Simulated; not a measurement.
Single-point calculation of WSe$_{2}$

The run: single-point calculation of WSe$_{2}$ (P6₃/mmc, 6 atoms in the cell). Method and program: DFT, PBE, dispersion d3bjatm, plane waves, PAW, no spin polarisation.

The structure derives from a Materials Project entry. Figures and captions count atoms from 1; the log counts them from 0 in places.

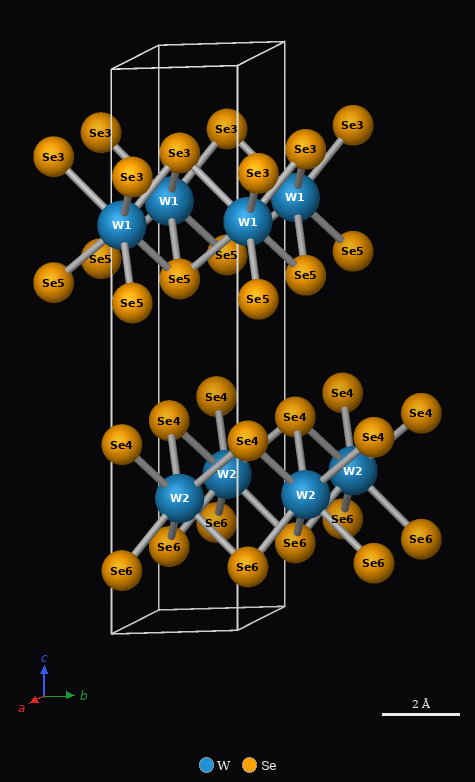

The structure as given in the input (ball-and-stick view of the cell of the calculation, repeated 2 × 2 × 1, seen slightly off an axis; bonded neighbours outside the cell are drawn too; atoms are numbered from 1 in the order of the input).

### Input file
```yaml
crystal:
  lattice:
    - [3.3209868302, 0.0, 0.0]
    - [-1.6604934151, 2.8760589606, 0.0]
    - [0.0, 0.0, 15.0438041921]
  atoms:
    - { symbol: W, position: [0.6666666667, 0.3333333333, 0.75] }
    - { symbol: W, position: [0.3333333333, 0.6666666667, 0.25] }
    - { symbol: Se, position: [0.3333333333, 0.6666666667, 0.8615431801] }
    - { symbol: Se, position: [0.6666666667, 0.3333333333, 0.3615431801] }
    - { symbol: Se, position: [0.3333333333, 0.6666666667, 0.6384568199] }
    - { symbol: Se, position: [0.6666666667, 0.3333333333, 0.1384568199] }
basis:
  ecutwfc: 420
kpoints:
  mp_grid: { grid: [12, 12, 2] }
hamiltonian:
  xc: pbe
  dispersion: d3bjatm
scf:
  occupations: { method: gaussian, width: 0.02 }
  n_extra_bands: 2
output:
  forces: true
  eigenvalues: true
  stress: true
```

Run on 4 threads of Arm Neoverse V2, 24 GiB of memory available, shared host.

Launch command:
```bash
dft run input.yaml --threads 4 --pin off --max-ram 8192MiB --backend cpu --events-out ev --progress --plain --runs-dir out
```

### Output
```
scf.n_extra_bands = 2 over 46 filled bands (N_el = 92.0): the run solves 48 bands
Engine: dft, aarch64-unknown-linux-gnu
Pseudopotentials: kind: paw
Pseudopotential: W, paw, valence charge 14, recommended cutoff 420 eV (normal), W.paw
Pseudopotential: Se, paw, valence charge 16, recommended cutoff 420 eV (normal), Se.paw
Functional definition: PBE
  parameter kappa = 0.804
  parameter beta = 0.06672455060314922
  exchange = pbe_x(kappa = kappa, mu = beta*pi^2/3)
  correlation = pbe_c(beta = beta)
Crystal: 6 atoms, lattice volume = 143.689 Å³
Basis set: ecut = 420 eV, 2823 PW (Γ), exchange–correlation on 48×48×216 points (8 copies of the dense FFT grid, shifted against one another)
Bands: 48, of which v1, the nominal top of the filled ones, is band 46 counted from 1 (45 counted from 0)
Symmetry: 24 space group operations
Space group: P63/mmc (ITA 194), of the structure as read, at distance tolerance 5.2e-5 Å
k-points: 38 of 288
Non-local potential: W, projectors of the file, l = 0: 3, l = 1: 2, l = 2: 2, l = 3: 1
Non-local potential: Se, projectors of the file, l = 0: 2, l = 1: 2, l = 2: 3, l = 3: 1
PAW form: soft (Blöchl's): semilocal exchange-correlation on the pseudo side does not see the compensation charge
PAW one-centre angular grid: W, 590 points (default); XC on 64 Gauss nodes
PAW one-centre angular grid: Se, 590 points (default); XC on 64 Gauss nodes
Initial density: superposition of atomic densities (neutral atoms: chi_scale 0, normalization atom), corrected by the library's trained network
Initial wavefunctions: pseudopotential atomic-orbital guess
Functional: x = pbe(κ = 0.804, μ = 0.2195149727645171), c = pbe(β = 0.06672455060314922)
SCF iter   1: F=—  HF=-42651.551605 eV  |F-HF|=—  |Δ(HF+E_count)|=         —  Δρ=4.48e-3  dr2=3.06e-2  ethr=1.77e-3  ⟨swp⟩=6.4  Hψ=6926  notcnv=0
preconditioner: auto → Resta (q_TF=auto, 2.533 Å⁻¹)  ε∞=7.5  [insulator: Δε(μ)=1.490 eV  Ē_g=7.278 eV  σ=0.020 eV  W_gap=1.00  n_scr=54 (ndim 8)  ℏωp=18.6 eV  f_vac=0.199  D(μ)=0.00/eV (n_scr^D=0)  ε∞_Penn≈7.5]
SCF iter   2: F=—  HF=-42651.557098 eV  |F-HF|=—  |Δ(HF+E_count)|=   5.49e-3  Δρ=2.54e-3  dr2=6.21e-3  ethr=3.33e-5  ⟨swp⟩=2.0  Hψ=3059  notcnv=0
SCF iter   3: F=—  HF=-42651.560351 eV  |F-HF|=—  |Δ(HF+E_count)|=   3.25e-3  Δρ=8.19e-4  dr2=2.42e-3  ethr=6.75e-6  ⟨swp⟩=2.0  Hψ=2462  notcnv=0
SCF iter   4: F=—  HF=-42651.560357 eV  |F-HF|=—  |Δ(HF+E_count)|=   6.78e-6  Δρ=2.27e-4  dr2=1.83e-4  ethr=2.63e-6  ⟨swp⟩=2.0  Hψ=2360  notcnv=0
SCF iter   5: F=—  HF=-42651.560385 eV  |F-HF|=—  |Δ(HF+E_count)|=   2.76e-5  Δρ=1.07e-4  dr2=4.68e-5  ethr=1.99e-7  ⟨swp⟩=2.0  Hψ=3496  notcnv=0
SCF iter   6: F=—  HF=-42651.560352 eV  |F-HF|=—  |Δ(HF+E_count)|=   3.32e-5  Δρ=4.95e-5  dr2=4.73e-6  ethr=5.09e-8  ⟨swp⟩=2.0  Hψ=3489  notcnv=0
SCF iter   7: F=—  HF=-42651.560361 eV  |F-HF|=—  |Δ(HF+E_count)|=   9.06e-6  Δρ=1.02e-5  dr2=1.96e-7  ethr=5.14e-9  ⟨swp⟩=2.2  Hψ=2642  notcnv=0
SCF iter   8: F=-42651.560362 eV  HF=-42651.560362 eV  |F-HF|=7.62e-8  |Δ(HF+E_count)|=   6.83e-7  Δρ=3.03e-6  dr2=1.50e-8  ethr=1.09e-10  ⟨swp⟩=5.6  Hψ=7967  notcnv=0
SCF 1 converged in 8 iterations: F = -42651.560362 eV  dr2 = 1.50e-8
  greatest PAW one-centre occupation: 1.000 electrons in one spin orbital (limit 2), on the Se atom at site 4 (counted from 0), in its partial waves of l = 2
```

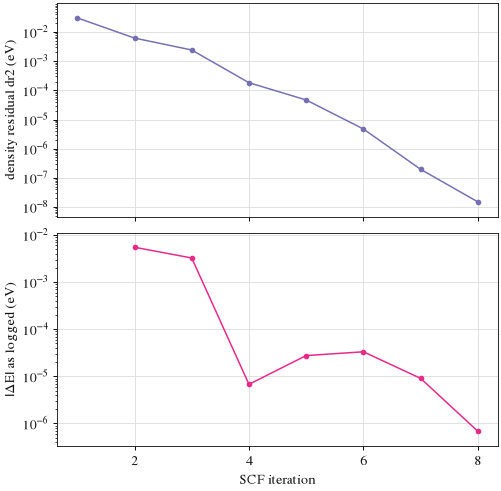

Convergence of the self-consistent field: density residual dr2 and size of the energy change against the SCF iteration. The residual falls at every step.

```
SCF converged after 8 iterations
Free energy (F): -42651.560362 eV
Harris-Foulkes:  -42651.560362 eV  (|F-HF|=7.62e-8)
Internal energy: -42651.560362 eV  (E = F + TS)
E sigma→0 (E₀):  -42651.560362 eV
Fermi energy:    10.678035 eV
--- Per-component energies (eV) ---
  E_band       = -1930.954138
  E_kinetic    = 1375.194633
  E_local      = -14852.050399  (includes V_loc(G=0)·N_el)
  E_nonlocal   = -2379.721629
  E_hartree    = 7086.458666
  E_xc         = -951.261878
  E_vxc        = -871.101825  (∫ρ·V_xc dr)
  E_paw        = -24771.205691  (= ΣΔE_a)
  E_vpaw       = 623.810340  (= ΣTr[D̂ρ^β])
  E_aug_tail   = -0.002488  (compensation charges beyond the density's cutoff)
  E_ewald      = -8156.741077
  E_disp       = -2.230496  (pairwise vdW)
  E_smearing   = -0.000000  (= −TS)
  E_closure    = 0.000000  (closes the sum)
  Σ components = -42651.560362   (vs F -42651.560362, Δ=0.00e0)
--- Forces (eV/Å), atoms counted from 1 ---
  atom   1  W      0.00000000    -0.00000000     0.00000000
  atom   2  W      0.00000000     0.00000000     0.00000000
  atom   3  Se    -0.00000000     0.00000000    -0.03358772
  atom   4  Se     0.00000000    -0.00000000    -0.03358772
  atom   5  Se    -0.00000000     0.00000000     0.03358772
  atom   6  Se    -0.00000000    -0.00000000     0.03358772
  max |Σ_I F_I| component: 7.52e-18 eV/Å
--- Stress (GPa, compression-positive) ---
       -2.411438       0.000000       0.000000
       -0.000000      -2.411438       0.000000
        0.000000       0.000000      -2.041924
  P = ⅓ Tr σ = -2.2883 GPa (-22.883 kbar)
--- Band table (eV; the first three rows and the last of 38) ---
  k-point 0: bands = ["-64.0761", "-64.0761", "-37.5987", "-37.5987", "-37.5987", "-37.5987", "-37.5982", "-37.5982", "-37.5982", "-37.5982", "-37.5664", "-37.5664", "-37.5664", "-37.5664", "-37.5653", "-37.5653", "-37.5653", "-37.5653", "-37.5533", "-37.5533", "-37.5513", "-37.5512", "-28.3382", "-28.3382", "-28.2317", "-28.2317", "-28.2317", "-28.2317", "-4.7779", "-4.7473", "-3.5612", "-3.5060", "3.6712", "3.9326", "7.3623", "7.5872", "7.5872", "7.5888", "7.5888", "8.2418", "8.6890", "8.6890", "8.6941", "8.6941", "9.3745", "9.8688", "12.8184", "12.8184"]
  k-point 1: bands = ["-64.0761", "-64.0761", "-37.5987", "-37.5987", "-37.5987", "-37.5987", "-37.5982", "-37.5982", "-37.5982", "-37.5982", "-37.5664", "-37.5664", "-37.5664", "-37.5664", "-37.5653", "-37.5653", "-37.5653", "-37.5653", "-37.5533", "-37.5533", "-37.5513", "-37.5513", "-28.3382", "-28.3382", "-28.2317", "-28.2317", "-28.2317", "-28.2317", "-4.7629", "-4.7629", "-3.5334", "-3.5334", "3.7950", "3.7950", "7.5880", "7.5880", "7.5880", "7.5880", "7.7473", "7.7473", "8.6915", "8.6915", "8.6915", "8.6915", "9.6838", "9.6838", "12.8212", "12.8212"]
  k-point 2: bands = ["-64.0755", "-64.0755", "-37.5986", "-37.5986", "-37.5984", "-37.5984", "-37.5982", "-37.5982", "-37.5979", "-37.5979", "-37.5665", "-37.5665", "-37.5665", "-37.5665", "-37.5655", "-37.5655", "-37.5654", "-37.5654", "-37.5532", "-37.5532", "-37.5511", "-37.5511", "-28.3353", "-28.3353", "-28.2460", "-28.2459", "-28.2350", "-28.2350", "-4.6775", "-4.6470", "-3.5099", "-3.4563", "3.8016", "4.0630", "7.2105", "7.2772", "7.2801", "7.6843", "7.6868", "7.8412", "8.5167", "8.5227", "8.6672", "8.8723", "9.3734", "9.7881", "12.4851", "12.5740"]
  k-point 37: bands = ["-64.0661", "-64.0661", "-37.5970", "-37.5970", "-37.5960", "-37.5960", "-37.5959", "-37.5959", "-37.5958", "-37.5958", "-37.5681", "-37.5681", "-37.5673", "-37.5673", "-37.5664", "-37.5664", "-37.5663", "-37.5663", "-37.5514", "-37.5514", "-37.5490", "-37.5490", "-28.3892", "-28.3892", "-28.3653", "-28.3653", "-28.2894", "-28.2894", "-2.5779", "-2.5779", "-2.4497", "-2.4497", "4.6355", "4.6355", "4.7335", "4.7335", "5.6258", "5.6258", "6.1890", "6.1890", "6.6832", "6.6832", "7.5909", "7.5909", "9.9243", "9.9243", "11.4739", "11.4739"]
```

### Key numbers

| quantity | value |
| --- | --- |
| outcome | converged |
| space group (tolerance 0.01 Å) | P6₃/mmc (194) |
| electrons treated | 92 |
| free energy | −42651.5604 eV |
| Fermi energy | 10.678 eV |
| gap on the k-point mesh | 1.46 eV |
| pressure | −2.29 GPa |
| largest force (length of the vector) | 0.034 eV/Å |
| wall time | 3.6 s (CPU time 12 s) |
| peak memory | 0.58 GiB |

### Remarks

Settings chosen away from the usual ones: scf.n_extra_bands set to 2; hamiltonian.dispersion set to d3bjatm. These settings are looser than, or depart from, a standard set-up, so the numbers are not reference values for this system. Spin–orbit coupling is left out, which matters for W.
